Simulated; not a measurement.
# ZnO (P6_3mc): Rh_Zn, q = +1

One charge state (+1) of a substitutional impurity in ZnO (P6_3mc), run in a cell of 72 host atoms with 1 Zn taken out and 1 Rh put in.

Calculated with an electronic-structure code; plane-wave PAW DFT, r2SCAN; relaxation and single points of a defect supercell at fixed charge in a uniform background.

## Step 1: The structure

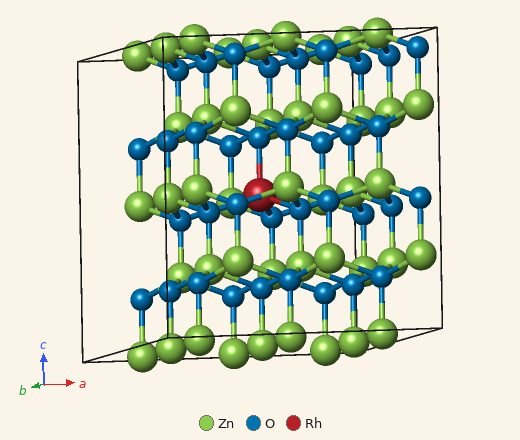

The starting structure, seen slightly off an axis (zinc green, oxygen blue, rhodium red). Some periodic images of atoms are drawn too.

The cell holds 72 atoms: 35 Zn, 36 O and 1 Rh. Its edges and angles: a = 9.705 Å, b = 9.705 Å, c = 10.424 Å, α = 90.0°, β = 90.0°, γ = 120.0°. It derives from ZnO (space group P6_3mc). Nearest the centre at fractional (0.444, 0.556, 0.500): Rh38 at 0.00 Å, O11 at 1.97 Å, O43 at 1.97 Å, O35 at 1.97 Å, O40 at 1.98 Å, Zn13 at 3.21 Å, Zn9 at 3.21 Å, Zn41 at 3.21 Å. The cell carries charge +1.

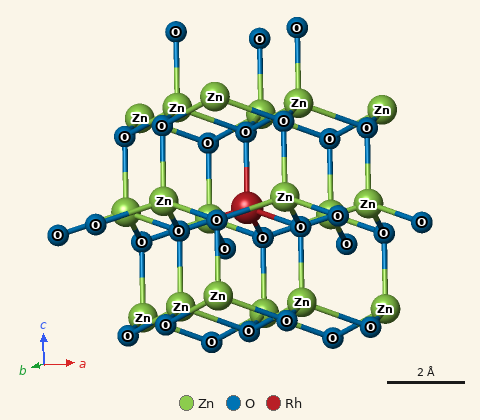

The atoms within 5 Å of the centre.

Known beforehand: the electronic dielectric constant, (5.30, 5.30, 5.34), and the static one, (10.11, 10.11, 10.97), computed on the host (DFPT, PBEsol, on the r2SCAN cell), and a cell off the functional's own equilibrium shifts the ionic part.

The cell's shortest repeat is 9.7 Å.

The total moment is held at 4 μB.

## Step 2: Relaxing the atoms, r2SCAN

Random displacements of about 0.05 Å break the site symmetry at the start, so that the relaxation can reach a distorted minimum if there is one. Forces are taken at one point at (¼, ¼, ¼). The cell holds 1 electron fewer than the neutral one, with a uniform background that keeps it neutral on the whole. The moment is locked at 4 μB to get this spin state; other moments, where tried, are runs of their own.

qp1_M4.relax/input.yaml

```yaml
crystal:
  lattice:
    - [9.70468608, 0.0, 0.0]
    - [-4.85234304, 8.40450468, 0.0]
    - [0.0, 0.0, 10.4244165]
  atoms:
    - { symbol: Zn, position: [0.22222222, 0.11111111, 0.25020876] }
    - { symbol: Zn, position: [0.11111111, 0.22222222, 0.00020876] }
    - { symbol: O, position: [0.22222222, 0.11111111, 0.43994624] }
    - { symbol: O, position: [0.11111111, 0.22222222, 0.18994624] }
    - { symbol: Zn, position: [0.22222222, 0.11111111, 0.75020876] }
    - { symbol: Zn, position: [0.11111111, 0.22222222, 0.50020876] }
    - { symbol: O, position: [0.22222222, 0.11111111, 0.93994624] }
    - { symbol: O, position: [0.11111111, 0.22222222, 0.68994624] }
    - { symbol: Zn, position: [0.22222222, 0.44444444, 0.25020876] }
    - { symbol: Zn, position: [0.11111111, 0.55555556, 0.00020876] }
    - { symbol: O, position: [0.22222222, 0.44444444, 0.43994624] }
    - { symbol: O, position: [0.11111111, 0.55555556, 0.18994624] }
    - { symbol: Zn, position: [0.22222222, 0.44444444, 0.75020876] }
    - { symbol: Zn, position: [0.11111111, 0.55555556, 0.50020876] }
    - { symbol: O, position: [0.22222222, 0.44444444, 0.93994624] }
    - { symbol: O, position: [0.11111111, 0.55555556, 0.68994624] }
    - { symbol: Zn, position: [0.22222222, 0.77777778, 0.25020876] }
    - { symbol: Zn, position: [0.11111111, 0.88888889, 0.00020876] }
    - { symbol: O, position: [0.22222222, 0.77777778, 0.43994624] }
    - { symbol: O, position: [0.11111111, 0.88888889, 0.18994624] }
    - { symbol: Zn, position: [0.22222222, 0.77777778, 0.75020876] }
    - { symbol: Zn, position: [0.11111111, 0.88888889, 0.50020876] }
    - { symbol: O, position: [0.22222222, 0.77777778, 0.93994624] }
    - { symbol: O, position: [0.11111111, 0.88888889, 0.68994624] }
    - { symbol: Zn, position: [0.55555556, 0.11111111, 0.25020876] }
    - { symbol: Zn, position: [0.44444444, 0.22222222, 0.00020876] }
    - { symbol: O, position: [0.55555556, 0.11111111, 0.43994624] }
    - { symbol: O, position: [0.44444444, 0.22222222, 0.18994624] }
    - { symbol: Zn, position: [0.55555556, 0.11111111, 0.75020876] }
    - { symbol: Zn, position: [0.44444444, 0.22222222, 0.50020876] }
    - { symbol: O, position: [0.55555556, 0.11111111, 0.93994624] }
    - { symbol: O, position: [0.44444444, 0.22222222, 0.68994624] }
    - { symbol: Zn, position: [0.55555556, 0.44444444, 0.25020876] }
    - { symbol: Zn, position: [0.44444444, 0.55555556, 0.00020876] }
    - { symbol: O, position: [0.55555556, 0.44444444, 0.43994624] }
    - { symbol: O, position: [0.44444444, 0.55555556, 0.18994624] }
    - { symbol: Zn, position: [0.55555556, 0.44444444, 0.75020876] }
    - { symbol: Rh, position: [0.44444444, 0.55555556, 0.50020876], spin: 4.0 }
    - { symbol: O, position: [0.55555556, 0.44444444, 0.93994624] }
    - { symbol: O, position: [0.44444444, 0.55555556, 0.68994624] }
    - { symbol: Zn, position: [0.55555556, 0.77777778, 0.25020876] }
    - { symbol: Zn, position: [0.44444444, 0.88888889, 0.00020876] }
    - { symbol: O, position: [0.55555556, 0.77777778, 0.43994624] }
    - { symbol: O, position: [0.44444444, 0.88888889, 0.18994624] }
    - { symbol: Zn, position: [0.55555556, 0.77777778, 0.75020876] }
    - { symbol: Zn, position: [0.44444444, 0.88888889, 0.50020876] }
    - { symbol: O, position: [0.55555556, 0.77777778, 0.93994624] }
    - { symbol: O, position: [0.44444444, 0.88888889, 0.68994624] }
    - { symbol: Zn, position: [0.88888889, 0.11111111, 0.25020876] }
    - { symbol: Zn, position: [0.77777778, 0.22222222, 0.00020876] }
    - { symbol: O, position: [0.88888889, 0.11111111, 0.43994624] }
    - { symbol: O, position: [0.77777778, 0.22222222, 0.18994624] }
    - { symbol: Zn, position: [0.88888889, 0.11111111, 0.75020876] }
    - { symbol: Zn, position: [0.77777778, 0.22222222, 0.50020876] }
    - { symbol: O, position: [0.88888889, 0.11111111, 0.93994624] }
    - { symbol: O, position: [0.77777778, 0.22222222, 0.68994624] }
    - { symbol: Zn, position: [0.88888889, 0.44444444, 0.25020876] }
    - { symbol: Zn, position: [0.77777778, 0.55555556, 0.00020876] }
    - { symbol: O, position: [0.88888889, 0.44444444, 0.43994624] }
    - { symbol: O, position: [0.77777778, 0.55555556, 0.18994624] }
    - { symbol: Zn, position: [0.88888889, 0.44444444, 0.75020876] }
    - { symbol: Zn, position: [0.77777778, 0.55555556, 0.50020876] }
    - { symbol: O, position: [0.88888889, 0.44444444, 0.93994624] }
    - { symbol: O, position: [0.77777778, 0.55555556, 0.68994624] }
    - { symbol: Zn, position: [0.88888889, 0.77777778, 0.25020876] }
    - { symbol: Zn, position: [0.77777778, 0.88888889, 0.00020876] }
    - { symbol: O, position: [0.88888889, 0.77777778, 0.43994624] }
    - { symbol: O, position: [0.77777778, 0.88888889, 0.18994624] }
    - { symbol: Zn, position: [0.88888889, 0.77777778, 0.75020876] }
    - { symbol: Zn, position: [0.77777778, 0.88888889, 0.50020876] }
    - { symbol: O, position: [0.88888889, 0.77777778, 0.93994624] }
    - { symbol: O, position: [0.77777778, 0.88888889, 0.68994624] }
  host:
    repeats: [3, 3, 2]
    atoms:
      - { symbol: Zn, position: [0.66666667, 0.33333333, 0.50041751] }
      - { symbol: Zn, position: [0.33333333, 0.66666667, 0.00041751] }
      - { symbol: O, position: [0.66666667, 0.33333333, 0.87989249] }
      - { symbol: O, position: [0.33333333, 0.66666667, 0.37989249] }
total_charge: 1
basis:
  ecutwfc: 500
  xc_grid: 2
hamiltonian:
  xc: r2scan
  pseudopotentials: { kind: paw, paw: { folder: soft_1 } }
kpoints:
  mp_grid: { grid: [1, 1, 1], shift: [0.25, 0.25, 0.25] }
magnetization:
  spin_polarized: true
  initial_magnetization: 4
  spin_locking: { lock_magnetization: hard }
scf:
  occupations: { method: fixed }
  max_iter: 100
output:
  forces: true
  charged_corrections:
    epsilon: [5.3, 5.3, 5.34]
    static_epsilon: [10.11, 10.11, 10.97]
    defect_position: [0.444444, 0.555556, 0.500209]
relax:
  f_tol: 0.02
  max_steps: 80
  random_displacement: { amplitude: 0.05, seed: 9508 }
checkpoint:
  write: "../qp1_M4.relax.run"
  compress: false
  write_wavefunctions: true
  write_every: 100000
```

The run is started by

```bash
> dft run input.yaml --threads 32 --pin off --max-ram 56524MiB --backend cuda --events-out ev --progress --plain --runs-dir out --max-vram 78GiB
```

Log:

```text
Warning: This run holds its total moment fixed (magnetization.spin_locking.lock_magnetization: hard) and mixes its density by anderson or broyden (scf.mixing.algorithm, typed or taken by auto). Slabs  [...]
Engine: dft, aarch64-unknown-linux-gnu
[...]
Pseudopotential: Zn, paw, valence charge 12, recommended cutoff 500 eV (meta_gga), soft_1/Zn.paw
Pseudopotential: O, paw, valence charge 6, recommended cutoff 500 eV (meta_gga), soft_1/O.paw
Pseudopotential: Rh, paw, valence charge 17, recommended cutoff 500 eV (meta_gga), soft_1/Rh.paw
Functional definition: r2SCAN
[...]
Crystal: 72 atoms, lattice volume = 850.248 Å³
Basis set: ecut = 500 eV, 21561 PW (Γ), exchange–correlation on 144×144×160 points (8 copies of the dense FFT grid, shifted against one another)
Bands: 400, of which v1, the nominal top of the filled ones, is band 326 counted from 1 (325 counted from 0)
[...]
Functional: x = r2scan, c = r2scan; τ floored in thin density (d = 2e-4 eV/Å³)
SCF iter   1: F=—  HF=-143345.484492 eV  |F-HF|=—  |Δ(HF+E_count)|=         —  Δρ=8.80e-2 (↑8.80e-2 ↓6.90e-2)  dr2=2.57e2  dr2_τ=1.62e0  dr2_m=3.62e0  M=4.000 μB ∫|m|=4.314 μB  β_m=1.20  ethr=3.10e-3  [...]
[...]
spin=Collinear: Resta preconditioning applied to the charge; magnetization (m = ρ↑ − ρ↓) channel mixes plain (no charge-response kernel on spin).
SCF iter   2: F=—  HF=-143312.689260 eV  |F-HF|=—  |Δ(HF+E_count)|=    3.28e1  Δρ=4.12e-2 (↑4.12e-2 ↓3.84e-2)  dr2=2.89e1  dr2_τ=1.29e0  dr2_m=1.91e0  M=4.000 μB ∫|m|=4.180 μB  β_m=1.20  ethr=3.10e-3  [...]
[...]
SCF 1 converged in 18 iterations: F = -143309.773279 eV  dr2 = 7.58e-6
[...]
SCF 2 converged in 8 iterations: F = -143310.956894 eV  dr2 = 7.69e-5
[...]
SCF 7 converged in 12 iterations: F = -143311.482445 eV  dr2 = 3.35e-8
[...]
SCF 9 converged in 2 iterations: F = -143311.482521 eV  dr2 = 8.79e-8
[...]
```

Run time: 17 s. Hardware: 1 × NVIDIA GB200 with 32 threads of Arm Neoverse V2, shared host; peak memory 2.4 GiB; 50 s of CPU time.

Relaxation path:

| step | energy less that of the first step (eV) | largest force component (eV/Å) |
| --- | --- | --- |
| 1 | 0.0000 | 1.6438 |
| 2 | -1.1836 | 0.6915 |
| 3 | -1.4981 | 0.5965 |
| 4 | -1.6998 | 0.1396 |
| 5 | -1.6852 | 0.1955 |
| 6 | -1.7066 | 0.0584 |
| 7 | -1.7092 | 0.0206 |
| 8 | -1.7092 | 0.0129 |

Relaxation step 5 was tried and not accepted.

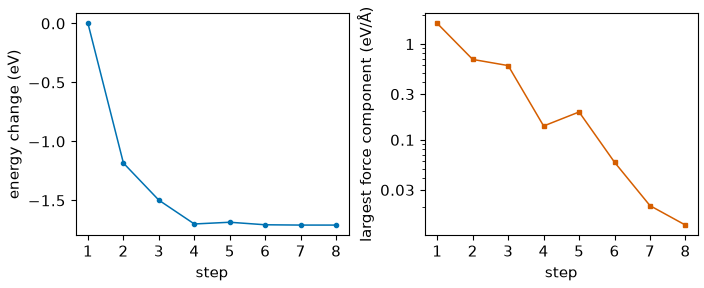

Energy and largest force along the relaxation.

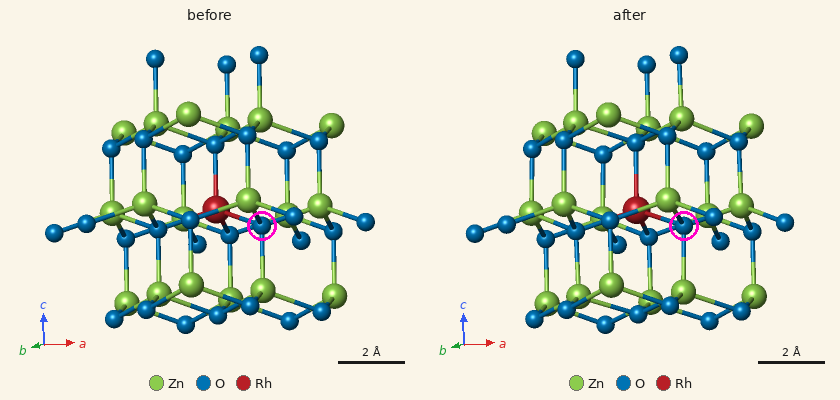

Before and after: the atoms that start within 5 Å of the centre. O35, which moves most, is ringed if it is among them.

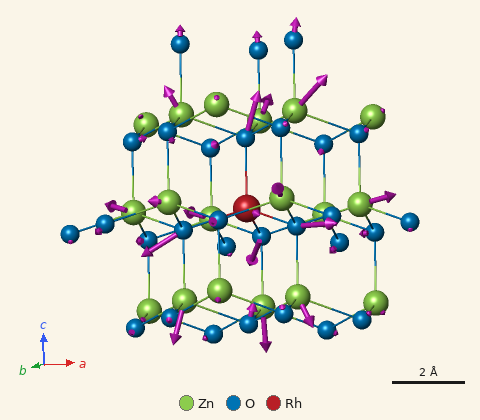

Displacements in the relaxation from the typed sites near the centre, exaggerated, the mean shift taken out; the longest in the cell stands for 0.09 Å.

The atoms that moved most (Å, from the sites as typed, ahead of the random displacement, the mean shift of all atoms taken out):

| atom | dx | dy | dz | length |
| --- | --- | --- | --- | --- |
| O35 | 0.082 | -0.047 | -0.001 | 0.094 |
| Zn37 | 0.065 | -0.037 | 0.055 | 0.093 |
| O43 | -0.036 | 0.065 | -0.044 | 0.087 |
| O11 | -0.075 | -0.002 | -0.043 | 0.086 |
| O40 | 0.028 | -0.016 | 0.080 | 0.086 |
| Zn41 | 0.000 | 0.020 | -0.071 | 0.074 |
| Zn9 | -0.017 | -0.011 | -0.071 | 0.074 |
| Zn14 | -0.051 | 0.029 | 0.017 | 0.061 |

The largest force component ends at 0.0129 eV/Å, within the tolerance of 0.02 eV/Å. The energy fell by 1.71 eV, counted from the randomly displaced start.

Neighbours of Rh38 at the end:

| atom | distance (Å) |
| --- | --- |
| O35 | 2.042 |
| O11 | 2.052 |
| O43 | 2.053 |
| O40 | 2.066 |
| O36 | 3.196 |
| Zn33 | 3.247 |
| Zn6 | 3.265 |
| Zn70 | 3.265 |
| Zn13 | 3.268 |
| Zn45 | 3.269 |
| Zn30 | 3.271 |
| Zn62 | 3.272 |
| Zn9 | 3.274 |
| Zn41 | 3.275 |
| Zn37 | 3.291 |
| Zn14 | 3.300 |

## Step 3: Single point

Defect states can disperse in a cell of this size, so the energy is taken again at a 2×2×2 shifted mesh, on the relaxed structure. This run also reports how far each state near the gap is spread, and the spin density at the nuclei.

The sampling is now a 2×2×2 shifted mesh.

qp1_M4.point/input.yaml

```yaml
crystal:
  checkpoint: "../qp1_M4.relax.run"
  host: checkpoint
total_charge: 1
basis:
  ecutwfc: 500
  xc_grid: 2
hamiltonian:
  xc: r2scan
  pseudopotentials: { kind: paw, paw: { folder: soft_1 } }
kpoints:
  mp_grid: { grid: [2, 2, 2], shift: [0.5, 0.5, 0.5] }
magnetization:
  spin_polarized: true
  initial_magnetization: 4
  spin_locking: { lock_magnetization: hard }
scf:
  occupations: { method: fermi_dirac, width: 0.01 }
  max_iter: 100
output:
  forces: true
  eigenvalues: true
  charged_corrections:
    epsilon: [5.3, 5.3, 5.34]
    static_epsilon: [10.11, 10.11, 10.97]
    defect_position: [0.444444, 0.555556, 0.500209]
  eigenstates: { localisation: true }
  populations: true
  efg: {}
checkpoint:
  read: "../qp1_M4.relax.run"
  write: "../qp1_M4.point.run"
  compress: false
  write_wavefunctions: false
  write_every: 100000
```

Log:

```text
[...]
crystal.checkpoint: the structure is that of <dir>, a `relax` run, at its step 8: its result, under r2scan at a charge of 1 e; 72 atoms read, 1 with a starting moment; crystal.structure_sha256 for thi [...]
Rh: output.efg is read without spin–orbit coupling, which moves field gradients at and beside such atoms by some per cent and up to a factor of two; PAW files take it under magnetization.noncollinear  [...]
[...]
Crystal: 72 atoms, lattice volume = 850.248 Å³
Basis set: ecut = 500 eV, 21561 PW (Γ), exchange–correlation on 144×144×160 points (8 copies of the dense FFT grid, shifted against one another)
Bands: 400, of which v1, the nominal top of the filled ones, is band 326 counted from 1 (325 counted from 0)
[...]
k-points: 4 of 8 (time reversal used)
[...]
SCF 1 converged in 13 iterations: F = -143310.956065 eV  dr2 = 1.79e-8
[...]
SCF converged after 13 iterations
[...]
--- Löwdin populations: 72 sites ---
[...]
spilling = 0.008965 (of n_electrons = 652.000000)
[...]
```

The job ended after 9.1 s (1 × NVIDIA GB200 with 32 threads; peak memory 2.8 GiB; 2.1 min of CPU time).

Under r2SCAN at a 2×2×2 shifted mesh the largest force component on this structure is 0.04 eV/Å.

States next to the filling edge at the first k-point, on the run's own zero (eigenstates.tsv). The participation number counts the atoms that a state is spread over, of 72; bands count from 0.

| spin | band | energy (eV) | occupation | participation | largest share on | share |
| --- | --- | --- | --- | --- | --- | --- |
| down | 318 | 6.671 | 1.00 | 50.7 | O23 | 0.04 |
| down | 319 | 6.690 | 1.00 | 49.8 | O27 | 0.03 |
| down | 320 | 6.710 | 1.00 | 50.8 | O39 | 0.05 |
| down | 321 | 6.822 | 1.00 | 56.8 | O24 | 0.03 |
| down | 322 | 6.911 | 1.00 | 50.7 | O71 | 0.04 |
| down | 323 | 7.196 | 1.00 | 3.3 | Rh38 | 0.53 |
| down | 324 | 7.667 | 0.00 | 2.5 | Rh38 | 0.62 |
| down | 325 | 8.797 | 0.00 | 2.7 | Rh38 | 0.59 |
| down | 326 | 8.905 | 0.00 | 2.6 | Rh38 | 0.60 |
| down | 327 | 9.249 | 0.00 | 2.4 | Rh38 | 0.64 |
| down | 328 | 9.779 | 0.00 | 69.9 | Rh38 | 0.03 |
| up | 322 | 6.704 | 1.00 | 49.2 | O23 | 0.03 |
| up | 323 | 6.795 | 1.00 | 50.8 | Rh38 | 0.06 |
| up | 324 | 6.853 | 1.00 | 40.0 | Rh38 | 0.08 |
| up | 325 | 6.926 | 1.00 | 8.7 | Rh38 | 0.29 |
| up | 326 | 6.997 | 1.00 | 10.5 | Rh38 | 0.25 |
| up | 327 | 7.054 | 1.00 | 12.5 | Rh38 | 0.22 |
| up | 328 | 9.709 | 0.00 | 70.7 | Rh38 | 0.02 |
| up | 329 | 10.552 | 0.00 | 57.3 | Rh38 | 0.03 |
| up | 330 | 10.623 | 0.00 | 59.3 | Zn29 | 0.03 |
| up | 331 | 10.876 | 0.00 | 69.8 | O36 | 0.02 |
| up | 332 | 11.480 | 0.00 | 56.4 | O36 | 0.03 |

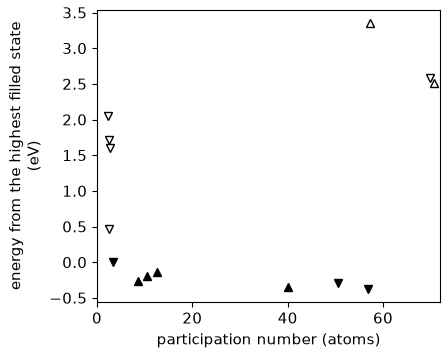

States next to the filling edge at the first k-point: energy against spread. Filled marks are occupied, open marks empty; triangles up and down are the spins.

Under r2SCAN at the first k-point of a 2×2×2 shifted mesh, the highest filled state is spin down, spread over 3 of 72 atoms, and the lowest empty one, 0.47 eV above it, is spin down, spread over 2 of 72 atoms.

The largest moments in the atoms' spheres: Rh38 2.10, O35 0.27, O11 0.26, O43 0.26, O40 0.25, O51 0.02 μB.

Isotropic hyperfine couplings from the contact spin densities (Fermi contact term with core polarisation, no dipolar part), the largest:

| atom | isotope | distance from the centre (Å) | contact spin density (e/Å³) | A (MHz) |
| --- | --- | --- | --- | --- |
| Rh38 | 103Rh | 0.01 | -10.6 | 55.4 |
| O40 | 17O | 2.06 | 0.988 | -22.2 |
| O11 | 17O | 2.05 | 0.979 | -22.0 |
| O43 | 17O | 2.05 | 0.979 | -22.0 |
| O35 | 17O | 2.05 | 0.967 | -21.7 |
| O51 | 17O | 4.99 | 0.0962 | -2.2 |
| O59 | 17O | 4.98 | 0.0839 | -1.9 |
| O27 | 17O | 4.98 | 0.0838 | -1.9 |
| O39 | 17O | 4.98 | 0.0504 | -1.1 |
| Zn41 | 67Zn | 3.28 | -0.106 | -1.1 |

From the caveats of place-levels on the r2SCAN run of this state at a 2×2×2 shifted mesh, each cut to its opening words:

- charge +1 (4 μB): its displacements don't fall off away from the defect: farther atoms stand 0.013 Å off the host's places
- charge +1 (4 μB): flagged: stability check not made

## Step 4: Summary of results

| Property | Result |
| --- | --- |
| charge | +1 |
| total moment | 4.00 μB, locked in the input |
| energy over the lowest state of this charge, uncorrected | 0.11 eV |
| energy gained in the first finished relaxation of this state as set up | 1.71 eV, from the randomly displaced start |
| largest displacement from the ideal sites | 0.09 Å |
| neighbours of Rh38 | O 2.04, O 2.05, O 2.05, O 2.07, O 3.20, Zn 3.25, Zn 3.26, Zn 3.27, Zn 3.27, Zn 3.27, Zn 3.27, Zn 3.27, Zn 3.27, Zn 3.28 Å |
| correction by place-levels, image charge and alignment (r2SCAN) | 0.39 eV |
| move of Rh38 off its site | 0.02 Å |
| highest filled state at the first k-point | spin down, spread over 3 of 72 atoms |
| lowest empty state at the first k-point | 0.47 eV above it, spin down, spread over 2 of 72 atoms |
| largest moment in an atom's sphere | 2.10 μB on Rh38 |
| largest contact hyperfine coupling | 55 MHz (103Rh, Rh38) |

What this shows: At charge +1 the cell relaxes by 1.71 eV from its start (a figure that depends in part on that start) in its first finished relaxation; after the last one (r2SCAN) atoms stand up to 0.09 Å from the ideal sites; at the first k-point the highest filled state is spread over 3 of 72 atoms and the lowest empty one lies 0.47 eV above it. place-levels (r2SCAN) holds charge +1 at 2 μB (lowest), 4 μB (0.11 eV over the lowest) and 0 μB (0.46 eV over the lowest), and puts (+2/+1) at 0.15 eV and (+1/0) at 0.50 eV above the valence top, with a gap of 1.23 eV. Another run of this charge, with another spin or start, lies 0.11 eV lower under r2SCAN at a 2×2×2 shifted mesh, a margin that sampling or further relaxation can turn. The energy fell by 1.709 eV from the randomly displaced start; against the sites as typed, O35 ends farthest off, by 0.09 Å, once the mean shift is taken out. Keep in mind: r2SCAN makes the gap too small and tends to spread out bound carriers; spin–orbit coupling, which can matter with heavy atoms, is left out.

[Logs are printed without paths, hosts, clocks, repeated set-up lines and the standing remarks that a program may print on its own settings, such as how far it seeks lower states.]

[Hosts, paths, dates, database ids (printed as entryN), source tags and the programs' standing remarks are cut or masked in the printed files.]

[A defect's name tells the site on which it was built; relaxed atoms can leave that site.]

[For some hosts the program warned that the k-mesh of the response run may be too coarse for force constants and the static dielectric constant; such warnings are not shown here.]
